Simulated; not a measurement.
A series of runs on SiO2 (Stishovite).

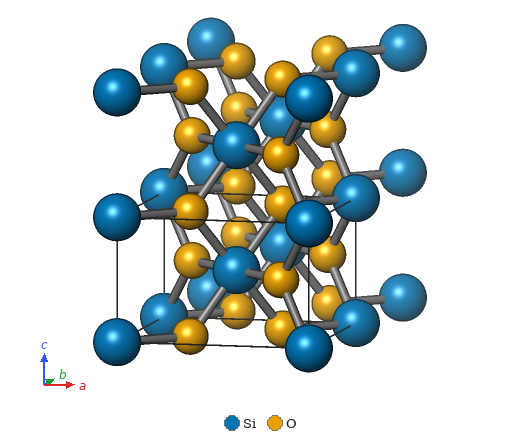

The structure (silicon blue, oxygen orange). 1×2×2 cells are drawn. Some periodic images of atoms are drawn too.

```cif
data_structure
_symmetry_space_group_name_H-M 'P 1'
_symmetry_Int_Tables_number 1
_cell_length_a 4.1773
_cell_length_b 4.1773
_cell_length_c 2.6652
_cell_angle_alpha 90.000
_cell_angle_beta 90.000
_cell_angle_gamma 90.000
_cell_volume 46.51
loop_
_atom_site_label
_atom_site_type_symbol
_atom_site_fract_x
_atom_site_fract_y
_atom_site_fract_z
_atom_site_occupancy
Si1 Si 0.00000 0.00000 0.00000 1
Si2 Si 0.50000 0.50000 0.50000 1
O3 O 0.30590 0.30590 0.00000 1
O4 O 0.19410 0.80590 0.50000 1
O5 O 0.69410 0.69410 0.00000 1
O6 O 0.80590 0.19410 0.50000 1
```

The cell and positions come from the Crystallography Open Database and are kept as given unless a step says otherwise.

G0W0 on PBE, 6×6×8 mesh, hard PAW files, bands and screening cutoff raised together. Program: an electronic-structure code.

| run | 1000 / bands | G0W0 gap (eV) |
| --- | --- | --- |
| 798 bands, 380 eV | 1.253 | 8.748 |
| 292 bands, 190 eV | 3.425 | 8.610 |
| 137 bands, 110 eV | 7.299 | 8.388 |

Fit the values against 1000 / bands by a straight line and predict the withheld run, 484 bands, 270 eV (1000 / bands = 2.066). How good is the prediction?

Least squares: the means are x = 3.992 and y = 8.582 eV; Σ(x − x̄)(y − ȳ) = -1.11 and Σ(x − x̄)² = 18.76, so the slope is -0.05918.

G0W0: 8.818 −0.0592 x eV, with an r.m.s. residual of 0.004 eV. It predicts 8.696 eV; the run gave 8.700 eV, a miss of +0.004 eV, 1 % of the range of the series. The prediction is good.

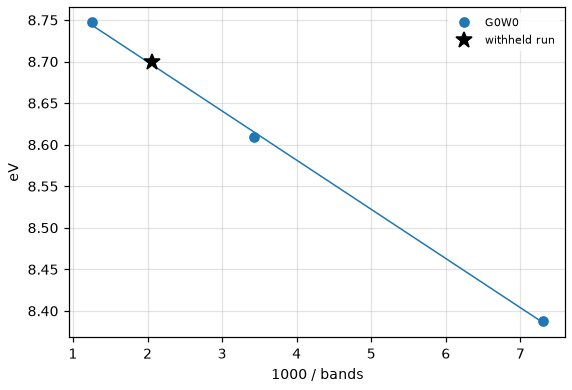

The fit and the withheld run.

The intercept estimates the gap at the basis limit on this mesh; the two highest rungs alone give 8.822 eV.

Limits: not at the basis limit.

Wall times in the study that this comes from, which may hold more runs than are used here (G0W0, PBE, SiO2, 6 atoms, k-mesh 6×6×8, cutoff 930 eV, contour deformation), all on 1 × NVIDIA H100 80GB HBM3 (shared by up to 3 runs) with 4 threads of AMD EPYC 7R13 (Zen 3), shared host:

| empty bands | screening cutoff | wall time |
| --- | --- | --- |
| 121 | 110 eV | 46 s |
| 276 | 190 eV | 74 s |
| 468 | 270 eV | 2.3 min |
| 782 | 380 eV | 4.6 min |

[Paths, hosts, dates, memory and timing lines, banners, echoed tables and standing remarks are left out of the program output.]

[Logs are printed without paths, hosts, clocks, repeated set-up lines and the standing remarks that a program may print on its own settings, such as how far it seeks lower states.]

[Runs of the session that timed out or met a known fault of the program may be left out.]

[Cells called generated may have been cut or substituted from an entry of the Crystallography Open Database or the Materials Project.]

[Hosts, paths, dates, database ids (printed as entryN), source tags and the programs' standing remarks are cut or masked in the printed files.]
